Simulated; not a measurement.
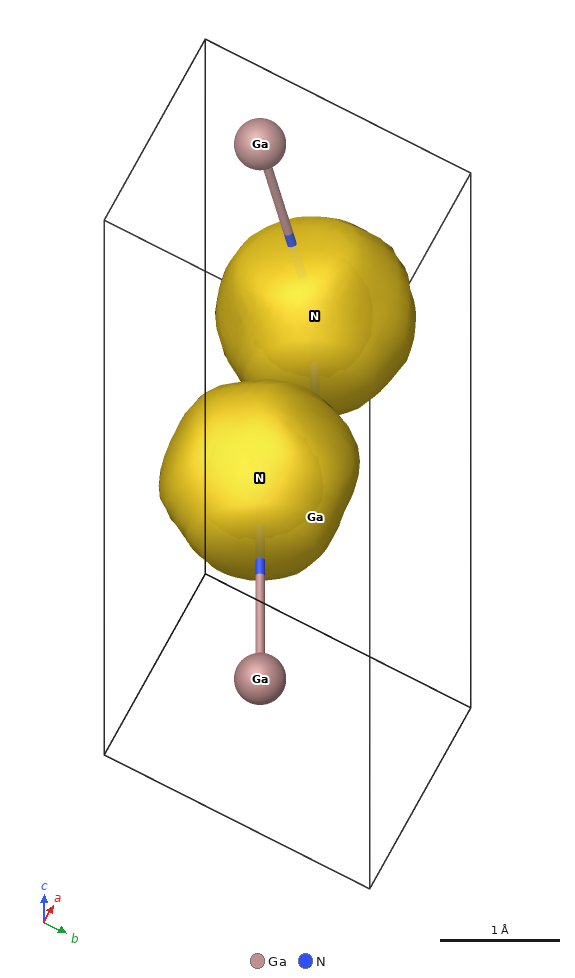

*GaN. Isosurface of the electron localisation function at 0.75 (yellow), seen at an oblique angle. Core shells and regions of very low density are left out. Sticks mark near contacts.*

Space group P6₃mc.

Theory: DFT PBE, spin-orbit coupling, plane waves, PAW.

In a PAW calculation such maps are meaningful between the atoms, not at the nuclei.

> Where are the electrons localised?

The ELF exceeds this value in two regions wrapped around N (the valence shell of each), counted in one cell of 4 atoms. Regions shared between cells count once.

Values along the shortest contacts:
Ga–N (1.95 Å): the ELF peaks at about 0.85 in the valence shell of N, 0.6 Å from its nucleus, and is about 0.50 at the midpoint.

> Metal or insulator at this level of theory?

It is gapped, with a Kohn–Sham gap of 1.9 eV on the k-point mesh, an upper bound to the gap of this method.

The PBE single point with spin-orbit coupling behind this (4 atoms in its input) took 7.3 s (wall time) on 4 threads of Intel Xeon Platinum 8259CL (Skylake/Cascade Lake), with a peak memory of 0.66 GiB. The host was shared with other jobs. The program was a development build.
